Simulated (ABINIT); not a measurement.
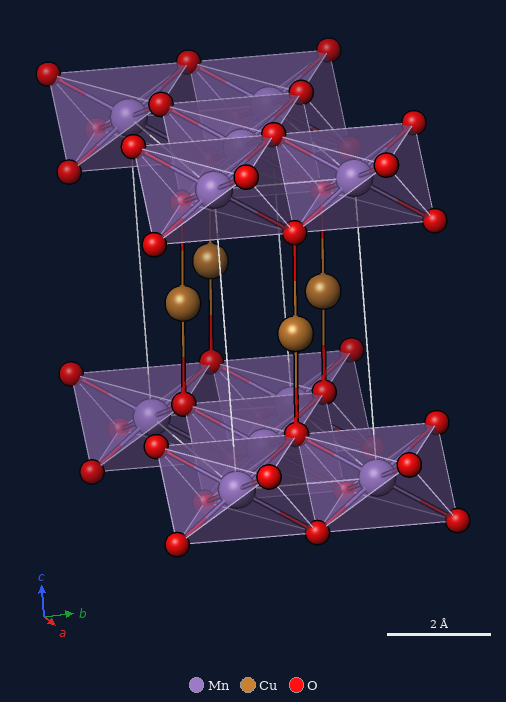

*The input geometry (polyhedral view of the cell 2 times as large as that of the calculation, set on its symmetry axes, seen slightly off an axis; polyhedra are completed across the faces of the cell). An atom can appear more than once, as a periodic image.*

## Hubbard response calculation, with input and output: MnCuO2 (part 1 of 3)

- system: MnCuO2 (C2/m, 4 atoms in the cell)
- method: Kohn-Sham DFT of a periodic cell, PBEsol, DFT+U, JTH PAW PBE v2.0, spin-polarised (ABINIT 10.8.3)

The structure derives from an entry of the Crystallography Open Database.

### Input file
```
# Datasets
ndtset 2

# Pseudopotentials
pp_dirpath "./"
pseudos "Mn.GGA_PBE-JTH.xml, Cu.GGA_PBE-JTH.xml, O.GGA_PBE-JTH.xml"

# Structure
acell 5.8929735895 5.8929735895 11.145604683
rprim
     0.8866648824    -0.4624125716     0.0000000000
     0.8866648824     0.4624125716     0.0000000000
    -0.2520693582     0.0000000000     0.9677091705
ntypat 3
znucl 25 29 8
natom 4
typat 1 2 3 3
chkprim 0
chksymtnons 0
tolsym 1.0e-6
xred
            0.0            0.0            0.0
            1/2            1/2            1/2
   0.5840000000   0.5840000000   0.8570000000
   0.4160000000   0.4160000000   0.1430000000

# Plane-wave basis
ecut 22.0
pawecutdg 44.0
pawxcdev 0

# k points
kptopt 2
ngkpt 5 5 2
nshiftk 1
shiftk 0.0 0.0 0.0

# Exchange and correlation
ixc -116133

# Bands and occupations
nband 29
occopt 3
tsmear 0.00183747

# Spin
nsppol 2
spinat
     0.0000000000     0.0000000000     4.0000000000
     0.0000000000     0.0000000000     0.6000000000
     0.0000000000     0.0000000000     0.0000000000
     0.0000000000     0.0000000000     0.0000000000
nsym 1

# DFT+U
usepawu 1
lpawu 2 -1 -1
upawu 2.0 0.0 0.0 eV
jpawu 0.0 0.0 0.0 eV
dmatpuopt 2

# SCF cycle
nstep 120
tolvrs 1.0e-9

# Output
prteig 0
prtebands 0
prtden 0
prtwf 0

# Linear response
irdwfk 1
macro_uj 1
pawujat 1
pawujv1 -0.1 eV
pawujv2 0.1 eV
```

### File gs.abi
```
# Pseudopotentials
pp_dirpath "./"
pseudos "Mn.GGA_PBE-JTH.xml, Cu.GGA_PBE-JTH.xml, O.GGA_PBE-JTH.xml"

# Structure
acell 5.8929735895 5.8929735895 11.145604683
rprim
     0.8866648824    -0.4624125716     0.0000000000
     0.8866648824     0.4624125716     0.0000000000
    -0.2520693582     0.0000000000     0.9677091705
ntypat 3
znucl 25 29 8
natom 4
typat 1 2 3 3
chkprim 0
chksymtnons 0
tolsym 1.0e-6
xred
            0.0            0.0            0.0
            1/2            1/2            1/2
   0.5840000000   0.5840000000   0.8570000000
   0.4160000000   0.4160000000   0.1430000000

# Plane-wave basis
ecut 22.0
pawecutdg 44.0
pawxcdev 0

# k points
kptopt 2
ngkpt 5 5 2
nshiftk 1
shiftk 0.0 0.0 0.0

# Exchange and correlation
ixc -116133

# Bands and occupations
nband 29
occopt 3
tsmear 0.00183747

# Spin
nsppol 2
spinat
     0.0000000000     0.0000000000     4.0000000000
     0.0000000000     0.0000000000     0.6000000000
     0.0000000000     0.0000000000     0.0000000000
     0.0000000000     0.0000000000     0.0000000000
nsym 1

# DFT+U
usepawu 1
lpawu 2 -1 -1
upawu 2.0 0.0 0.0 eV
jpawu 0.0 0.0 0.0 eV
dmatpuopt 2

# SCF cycle
nstep 120
tolvrs 1.0e-9

# Output
prteig 0
prtebands 0
prtden 0
```

Hardware: 1 thread of Intel Xeon (Granite Rapids), 32 GiB of memory available, shared host.

Launched with:
```bash
abinit gs.abi > log 2>&1
ln -s gso_WFK runi_DS1_WFK
ln -s gso_WFK runi_DS2_WFK
abinit run.abi > log 2>&1
lruj runo_DS1_LRUJ.nc runo_DS2_LRUJ.nc > lruj.log 2>&1
```

### Log
```
.Version 10.8.3 of ABINIT
 DATASET    1 : space group P1 (#  1); Bravais aP (primitive triclinic)
================================================================================
 Values of the parameters that define the memory need for DATASET  1.
     intxc =       0    ionmov =       0      iscf =      17    lmnmax =      18
     lnmax =       6     mgfft =      48  mpssoang =       3    mqgrid =    3221
     natom =       4  nloc_mem =       2    nspden =       2   nspinor =       1
    nsppol =       2      nsym =       1    n1xccc =       1    ntypat =       3
    occopt =       3   xclevel =       2
       mpw =        1525          nfft =       34992          nkpt =          26
 PAW method is used; the additional fine FFT grid is defined by:
   mgfftf=        72    nfftf =     93312
================================================================================
================================================================================

 DATASET    2 : space group P1 (#  1); Bravais aP (primitive triclinic)
================================================================================
 Values of the parameters that define the memory need for DATASET  2.
     intxc =       0    ionmov =       0      iscf =      17    lmnmax =      18
     lnmax =       6     mgfft =      48  mpssoang =       3    mqgrid =    3221
     natom =       4  nloc_mem =       2    nspden =       2   nspinor =       1
    nsppol =       2      nsym =       1    n1xccc =       1    ntypat =       3
    occopt =       3   xclevel =       2
       mpw =        1525          nfft =       34992          nkpt =          26
 PAW method is used; the additional fine FFT grid is defined by:
   mgfftf=        72    nfftf =     93312
================================================================================
================================================================================

--------------------------------------------------------------------------------
------------- Echo of variables that govern the present computation ------------
--------------------------------------------------------------------------------
 -outvars: echo values of preprocessed input variables --------
            acell      5.8929735895E+00  5.8929735895E+00  1.1145604683E+01 Bohr
              amu      5.49380500E+01  6.35460000E+01  1.59994000E+01
         atvshift1      -0.00367   -0.00367   -0.00367   -0.00367   -0.00367
                        -0.00367   -0.00367   -0.00367   -0.00367   -0.00367
                         0.00000    0.00000    0.00000    0.00000    0.00000
                         0.00000    0.00000    0.00000    0.00000    0.00000
                         0.00000    0.00000    0.00000    0.00000    0.00000
                         0.00000    0.00000    0.00000    0.00000    0.00000
                         0.00000    0.00000    0.00000    0.00000    0.00000
                         0.00000    0.00000    0.00000    0.00000    0.00000
         atvshift2       0.00367    0.00367    0.00367    0.00367    0.00367
                         0.00367    0.00367    0.00367    0.00367    0.00367
                         0.00000    0.00000    0.00000    0.00000    0.00000
                         0.00000    0.00000    0.00000    0.00000    0.00000
                         0.00000    0.00000    0.00000    0.00000    0.00000
                         0.00000    0.00000    0.00000    0.00000    0.00000
                         0.00000    0.00000    0.00000    0.00000    0.00000
                         0.00000    0.00000    0.00000    0.00000    0.00000
          chkprim           0
      chksymtnons           0
           diemix      4.50000000E-01
             ecut      2.20000000E+01 Hartree
           irdwfk           1
              ixc     -116133
           jdtset        1    2
           kptopt           2
         kptrlatt        5    0    0      0    5    0      0    0    2
          kptrlen      2.22912094E+01
            lpawu           2      -1      -1
         macro_uj        1
            natom           4
            nband          29
        natvshift        5
           ndtset           2
            ngfft          27      27      48
          ngfftdg          36      36      72
             nkpt          26
           nspden           2
           nsppol           2
            nstep         120
             nsym           1
           ntypat           3
           occopt           3
        pawecutdg      4.40000000E+01 Hartree
           pawujv1    -3.6749322176E-03 Hartree
           pawujv2     3.6749322176E-03 Hartree
         pawxcdev           0
           prtden           0
        prtebands           0
           prteig           0
            prtwf           0
            rprim      8.8666488240E-01 -4.6241257160E-01  0.0000000000E+00
                       8.8666488240E-01  4.6241257160E-01  0.0000000000E+00
                      -2.5206935820E-01  0.0000000000E+00  9.6770917050E-01
          spgroup           1
           spinat      0.0000000000E+00  0.0000000000E+00  4.0000000000E+00
                       0.0000000000E+00  0.0000000000E+00  6.0000000000E-01
                       0.0000000000E+00  0.0000000000E+00  0.0000000000E+00
                       0.0000000000E+00  0.0000000000E+00  0.0000000000E+00
           tolsym      1.00000000E-06
           tolvrs      1.00000000E-09
           tsmear      1.83747000E-03 Hartree
            typat      1  2  3  3
            upawu      7.34986444E-02  0.00000000E+00  0.00000000E+00 Hartree
          usepawu           1
           useylm           1
           xangst      0.0000000000E+00  0.0000000000E+00  0.0000000000E+00
                       2.0216474614E+00  0.0000000000E+00  2.8537743419E+00
                       1.9554137498E+00  2.7130680453E-17  4.8913692219E+00
                       2.0878811730E+00 -2.7130680453E-17  8.1617946177E-01
            xcart      0.0000000000E+00  0.0000000000E+00  0.0000000000E+00
                       3.8203600251E+00  0.0000000000E+00  5.3928519313E+00
                       3.6951964499E+00  5.1269555665E-17  9.2433482102E+00
                       3.9455236003E+00 -5.1269555665E-17  1.5423556523E+00
             xred      0.0000000000E+00  0.0000000000E+00  0.0000000000E+00
                       5.0000000000E-01  5.0000000000E-01  5.0000000000E-01
                       5.8400000000E-01  5.8400000000E-01  8.5700000000E-01
                       4.1600000000E-01  4.1600000000E-01  1.4300000000E-01
            znucl       25.00000   29.00000    8.00000

================================================================================

 chkinp: Checking input parameters for consistency, jdtset=   1.

 chkinp: Checking input parameters for consistency, jdtset=   2.

================================================================================
== DATASET  1 ==================================================================

--- !DatasetInfo
iteration_state: {dtset: 1, }
dimensions: {natom: 4, nkpt: 26, mband: 29, nsppol: 2, nspinor: 1, nspden: 2, mpw: 1525, }
cutoff_energies: {ecut:  22.0, pawecutdg:  44.0, }
electrons: {nelect:   4.60000000E+01, charge:   0.00000000E+00, occopt:   3.00000000E+00, tsmear:   1.83747000E-03, }
meta: {optdriver: 0, ionmov: 0, optcell: 0, iscf: 17, paral_kgb: 0, }
...

 Real(R)+Recip(G) space primitive vectors, cartesian coordinates (Bohr,Bohr^-1):
 R(1)=  5.2250927 -2.7249851  0.0000000  G(1)=  0.0956921 -0.1834872  0.0249259
 R(2)=  5.2250927  2.7249851  0.0000000  G(2)=  0.0956921  0.1834872  0.0249259
 R(3)= -2.8094654  0.0000000 10.7857039  G(3)=  0.0000000  0.0000000  0.0927153
 Unit cell volume ucvol=  3.0714017E+02 bohr^3
 Angles (23,13,12)=  1.02914750E+02  1.02914750E+02  5.50857925E+01 degrees

 Coarse grid specifications (used for wave-functions):

 getcut: wavevector=  0.0000  0.0000  0.0000  ngfft=  27  27  48
         ecut(hartree)=     22.000   => boxcut(ratio)=   2.03991

 Fine grid specifications (used for densities):

 getcut: wavevector=  0.0000  0.0000  0.0000  ngfft=  36  36  72
         ecut(hartree)=     44.000   => boxcut(ratio)=   2.04650

--- Pseudopotential description ------------------------------------------------
- pspini: atom type   1  psp file is ./Mn.GGA_PBE-JTH.xml
 Pseudopotential format is: paw10
 basis_size (lnmax)=  6 (lmn_size= 18), orbitals=   0   0   1   1   2   2
 Spheres core radius: rc_sph= 2.11191681
 Shapefunction is SIN type: shapef(r)=[sin(pi*r/rshp)/(pi*r/rshp)]**2
 Radius for shape functions =  1.80270168
 Compensation charge density is not taken into account in XC energy/potential

- pspini: atom type   2  psp file is ./Cu.GGA_PBE-JTH.xml
 Pseudopotential format is: paw10
 basis_size (lnmax)=  6 (lmn_size= 18), orbitals=   0   0   1   1   2   2
 Spheres core radius: rc_sph= 2.00090475
 Shapefunction is SIN type: shapef(r)=[sin(pi*r/rshp)/(pi*r/rshp)]**2
 Radius for shape functions =  1.80603571
 Compensation charge density is not taken into account in XC energy/potential

- pspini: atom type   3  psp file is ./O.GGA_PBE-JTH.xml
 Pseudopotential format is: paw10
 basis_size (lnmax)=  4 (lmn_size=  8), orbitals=   0   0   1   1
 Spheres core radius: rc_sph= 1.41465230
 Shapefunction is SIN type: shapef(r)=[sin(pi*r/rshp)/(pi*r/rshp)]**2
 Radius for shape functions =  1.20231231
 Compensation charge density is not taken into account in XC energy/potential

   3.50688086E+03                                ecore*ucvol(ha*bohr**3)
--------------------------------------------------------------------------------

-inwffil : will read wavefunctions from disk file runi_DS1_WFK

 ******************************************
 DFT+U Method used: FLL
 ******************************************

================================================================================

--- !BeginCycle
iteration_state: {dtset: 1, }
solver: {iscf: 17, nstep: 120, nline: 4, wfoptalg: 10, }
tolerances: {tolvrs: 1.00E-09, }
...
```

Run time: the ABINIT run behind this (4 atoms in its input) needed 4.9 min on one thread of Intel Xeon 6975P-C (Granite Rapids). The machine was shared with other jobs, which can slow a run.
